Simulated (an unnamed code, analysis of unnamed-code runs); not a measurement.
# MgO (Fm-3m): O_i (8-fold void), q = −2, part 2 of 2

One charge state (−2) of a self-interstitial in MgO (Fm-3m), run in a cell of 54 host atoms with 1 O put in.

unnamed code; plane-wave PAW DFT, PBEsol; relaxation and single points of a defect supercell at fixed charge in a uniform background.

So far: Starting point; Geometry, PBEsol.

## (3) Single point on the relaxed structure

Level of this step: plane-wave PAW DFT, PBEsol; single point of a charged defect supercell on the structure relaxed with PBEsol; PAW set soft_1 (unnamed code).

The relaxed structure is kept and the sampling changed to a 2×2×2 shifted mesh. This run also reports how far each state near the gap is spread.

The sampling is now a 2×2×2 shifted mesh.

File qm2.point/input.yaml:

```yaml
crystal:
  checkpoint: "../qm2.relax_smeared.run"
  host: checkpoint
total_charge: -2
basis:
  ecutwfc: 420
  xc_grid: 2
hamiltonian:
  xc: pbesol
  pseudopotentials: { kind: paw, paw: { folder: soft_1 }, xc_functional: pbe }
kpoints:
  mp_grid: { grid: [2, 2, 2], shift: [0.5, 0.5, 0.5] }
scf:
  occupations: { method: fermi_dirac, width: 0.01 }
  max_iter: 80
output:
  forces: true
  eigenvalues: true
  charged_corrections:
    epsilon: 3.24
    static_epsilon: 10.37
    defect_position: [0.25, 0.25, 0.916667]
  eigenstates: { localisation: true }
  populations: true
  band_densities: [{ bands: [v1, v1] }, { bands: [c1, c1] }]
  write_density: true
  write_potential: true
  volumetric_format: npy
checkpoint:
  read: "../qm2.relax_smeared.run"
  write: "../qm2.point.run"
  compress: false
  write_wavefunctions: false
  write_every: 100000
```

On the command line:

```bash
$ dft run input.yaml --threads 4 --pin off --max-ram 7536MiB --backend cpu --events-out ev --progress --plain --runs-dir out
```

Numbers of over 12 decimals in the logs are rounded to 6 here.

Output:

```text
[...]
crystal.checkpoint: the structure is that of <dir>, a `relax` run, at its step 6: its result, under pbesol at a charge of -2 e; 55 atoms read, 0 with a starting moment; crystal.structure_sha256 for this input is
[...]
Crystal: 55 atoms, lattice volume = 505.423 Å³
Basis set: ecut = 420 eV, 9841 PW (Γ), exchange–correlation on 120×120×120 points (8 copies of the dense FFT grid, shifted against one another)
Bands: 275, of which v1, the nominal top of the filled ones, is band 220 counted from 1 (219 counted from 0)
Symmetry: 1 space group operations
[...]
k-points: 4 of 8 (time reversal used)
[...]
SCF iter   6: F=-67380.928126 eV  HF=-67380.928126 eV  |F-HF|=2.69e-8  |Δ(HF+E_count)|=   3.51e-7  Δρ=3.27e-6  dr2=4.16e-8  ethr=2.27e-11  ⟨swp⟩=7.2  Hψ=7517  notcnv=0
SCF 1 converged in 6 iterations: F = -67380.928126 eV  dr2 = 4.16e-8
[...]
SCF converged after 6 iterations
Free energy (F): -67380.928126 eV
[...]
Internal energy: -67380.928126 eV  (E = F + TS)
E sigma→0 (E₀):  -67380.928126 eV
Fermi energy:    11.880100 eV
[...]
--- Forces (eV/Å), atoms counted from 1 ---
  atom   1  Mg     0.01748069     0.01797649    -0.02795211
  atom   2  O     -0.06253163    -0.06407469     0.06121324
  [... 3 atoms left out ...]
  atom   6  O      0.06082104     0.05977852     0.06349452
  atom   7  Mg    -0.02825111     0.03198603     0.03102238
  [... 4 atoms left out ...]
  atom  12  O     -0.06219480     0.06091334    -0.06103945
  [... 6 atoms left out ...]
  atom  19  Mg     0.02776963    -0.02682169     0.03089502
  [... 4 atoms left out ...]
  atom  24  O      0.06174499    -0.06308187    -0.06333161
  atom  25  Mg    -0.02665672    -0.02687066    -0.02850082
  [... 3 atoms left out ...]
  atom  29  Mg     0.02844598     0.03129017    -0.03182019
  [... 14 atoms left out ...]
  atom  44  O      0.01991022    -0.00579211    -0.00492617
  [... 10 atoms left out ...]
  atom  55  O     -0.00135354     0.00236746     0.00121634
  max |Σ_I F_I| component: 6.20e-6 eV/Å
--- Charged-cell corrections in eV (Makov–Payne, q = -2.000 e, ε = 3.240 of the electrons, 10.370 with the ions) ---
[...]
E_corr1          = +3.222983  (monopole, q²α_M/2εL)
  F Makov-Payne    = n/a  (the rows are of the electrons' constant alone; dft place-levels tells what screens the charge)
[...]
--- Band table (eV) ---
[...]
[... further k-points left out ...]
--- Löwdin populations: 55 sites ---
  site symbol       q [e]
     0     Mg      8.4727
     1      O      7.4034
  [... 3 atoms left out ...]
     5      O      7.4034
     6     Mg      8.4746
  [... 4 atoms left out ...]
    11      O      7.4034
  [... 6 atoms left out ...]
    18     Mg      8.4746
  [... 4 atoms left out ...]
    23      O      7.4033
    24     Mg      8.4747
  [... 3 atoms left out ...]
    28     Mg      8.4746
  [... 14 atoms left out ...]
    43      O      7.3849
  [... 10 atoms left out ...]
    54      O      7.4369
  spilling = 0.009596 (of n_electrons = 440.000000)
--- Band densities, each state counted as filled ---
  window                                       electrons  max residual (eV)  cut levels
  bands: [v1, v1]                               2.000000            9.4e-10           0
  bands: [c1, c1]                               2.000000             7.0e-5           0
```

Elapsed: 33 s, on 4 threads of Arm Neoverse V2, shared host; peak memory 2.6 GiB.

Under PBEsol at a 2×2×2 shifted mesh the largest force component on this structure is 0.06 eV/Å.

From eigenstates.tsv, first k-point; energies on the run's zero. The participation number counts the atoms that a state is spread over, of 55; bands count from 0.

```
spin  band  energy (eV)  occupation  participation  largest share on  share
both   214        8.392        2.00           11.8               O24   0.14
both   215        8.393        2.00           11.8               O12   0.14
both   216        8.523        2.00            9.0               O12   0.16
both   217       10.491        2.00            3.4               O55   0.44
both   218       10.543        2.00            3.8               O55   0.42
both   219       10.547        2.00            3.8               O55   0.42
both   220       13.110        0.00           52.1               O34   0.03
both   221       14.973        0.00           51.3               O26   0.03
both   222       15.605        0.00           41.8               O52   0.06
both   223       15.611        0.00           44.8               O34   0.05
both   224       15.612        0.00           44.7               O46   0.04
```

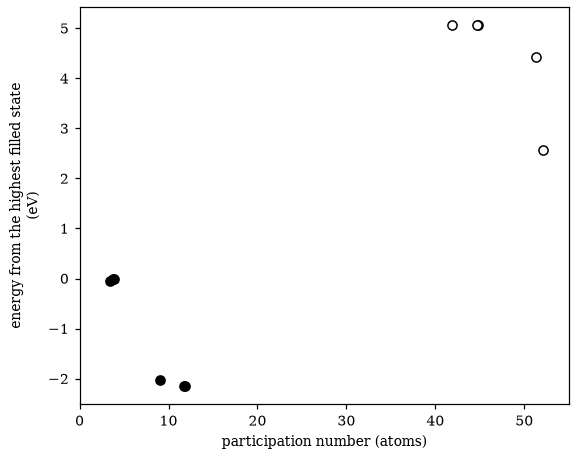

States next to the filling edge at the first k-point: energy against spread. Filled marks are occupied, open marks empty.

Under PBEsol at the first k-point of a 2×2×2 shifted mesh, the highest filled state is spread over 4 of 55 atoms, and the lowest empty one, 2.56 eV above it, is spread over 52 of 55 atoms.

Löwdin populations of the atoms near the centre, and their excess over far atoms of the same element, which can also hold differences between inequivalent host sites (the log counts sites from 0):

```
atom  distance from the centre (Å)  electrons  excess
 O55                          0.01      7.437   0.047
 Mg7                          1.83      8.475  -0.001
Mg25                          1.83      8.475  -0.001
Mg19                          1.83      8.475  -0.001
Mg29                          1.84      8.475  -0.001
  O2                          2.25      7.403   0.014
 O12                          2.25      7.403   0.014
  O6                          2.26      7.403   0.014
```

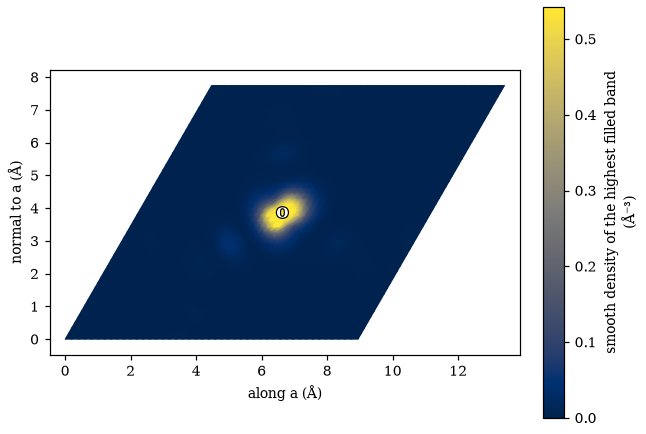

Smooth density of the highest filled band in the ac plane at fractional y = 0.250, through the centre, with atoms of O within 0.45 Å of it.

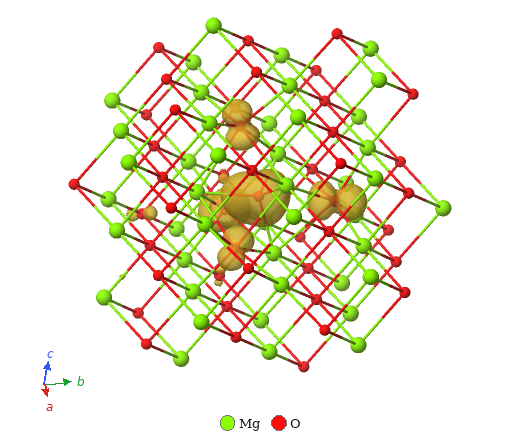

Surface of smooth density of the highest filled band = 0.047 Å⁻³, which holds about 70 % of the integral of its size. Atoms within 5.5 Å of the centre are drawn.

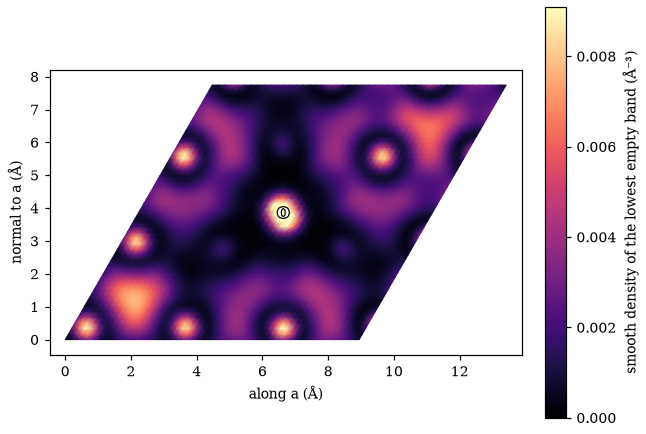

Smooth density of the lowest empty band in the ac plane at fractional y = 0.250, through the centre, with atoms of O within 0.45 Å of it.

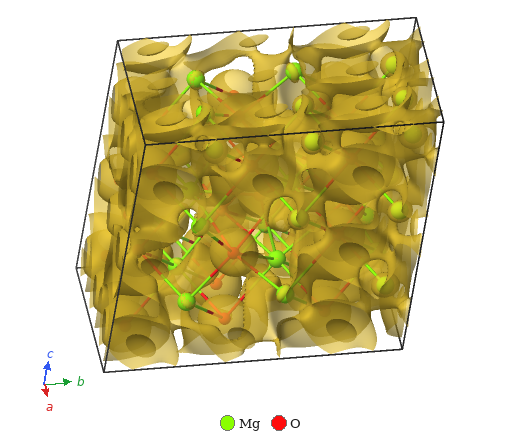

Surface of smooth density of the lowest empty band = 0.0037 Å⁻³, which holds about 70 % of the integral of its size. Bonds to atoms that aren't drawn are left out.

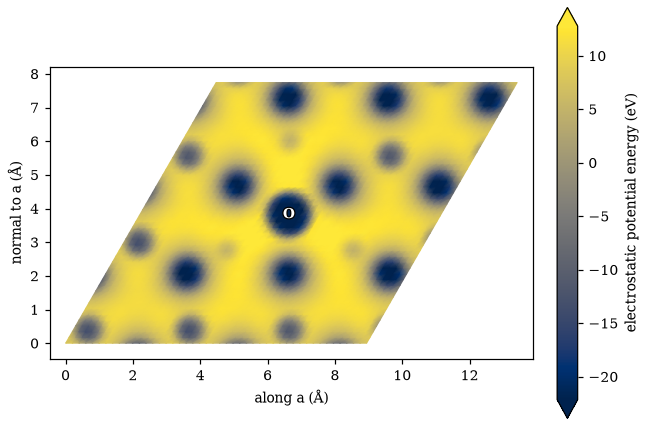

Electrostatic potential energy in the ac plane at fractional y = 0.250, through the centre, with atoms of O within 0.45 Å of it. With pseudopotentials it is smooth inside the atoms' cores, unlike the true potential.

From the caveats of place-levels on the PBEsol run of this state at a 2×2×2 shifted mesh, each cut to its opening words:

- charge −2: it parts from the run that its charge is read beside by 2 carriers, of which the mean alone is read, by its potential at epsilon 3.24, taken for that of held [...]
- charge −2: its alignment with the host at atomic sites is doubtful: the mean over the far sites moves by +0.2981 eV from their farther parts to their nearer, more than [...]

## (4) Outcome

```json
{
 "charge": "−2",
 "total moment": "none, the run has no spin polarisation",
 "energy gained in the first finished relaxation of this state as set up": "8.18 eV, from the start as set up",
 "largest displacement from the places given at the start": "0.43 Å",
 "neighbours of O55": "Mg 1.83, Mg 1.83, Mg 1.83, Mg 1.83, O 2.25, O 2.25, O 2.25, O 2.25 Å",
 "highest filled state at the first k-point": "spread over 4 of 55 atoms",
 "lowest empty state at the first k-point": "2.56 eV above it, spread over 52 of 55 atoms"
}
```

At charge −2 the cell relaxes by 8.18 eV from its start (a figure that depends in part on that start) in its first finished relaxation; after the last one (PBEsol) atoms stand up to 0.43 Å from the places given at the start; at the first k-point the highest filled state is spread over 4 of 55 atoms and the lowest empty one lies 2.56 eV above it. place-levels (PBEsol) holds charge −2 at 0 μB (lowest) and 2 μB (2.19 eV over the lowest). The energy fell by 8.184 eV from the randomly displaced start; against the sites as typed, O6 ends farthest off, by 0.43 Å, once the mean shift is taken out. Against a neutral run at the same places, place-levels reads the difference in charge as narrow (1.12 Å where it is widest against the cell, wide from 1.26 Å); the carrier so read can be that of either run. Limits: the images are only 8.9 Å apart; PBEsol makes the gap too small and tends to spread out bound carriers.

[Logs are printed without paths, hosts, clocks, repeated set-up lines and the standing remarks that a program may print on its own settings, such as how far it seeks lower states.]

[Hosts, paths, dates, database ids (printed as entryN), source tags and the programs' standing remarks are cut or masked in the printed files.]

[A defect's name tells the site on which it was built; relaxed atoms can leave that site.]

[For some hosts the program warned that the k-mesh of the response run may be too coarse for force constants and the static dielectric constant; such warnings are not shown here.]
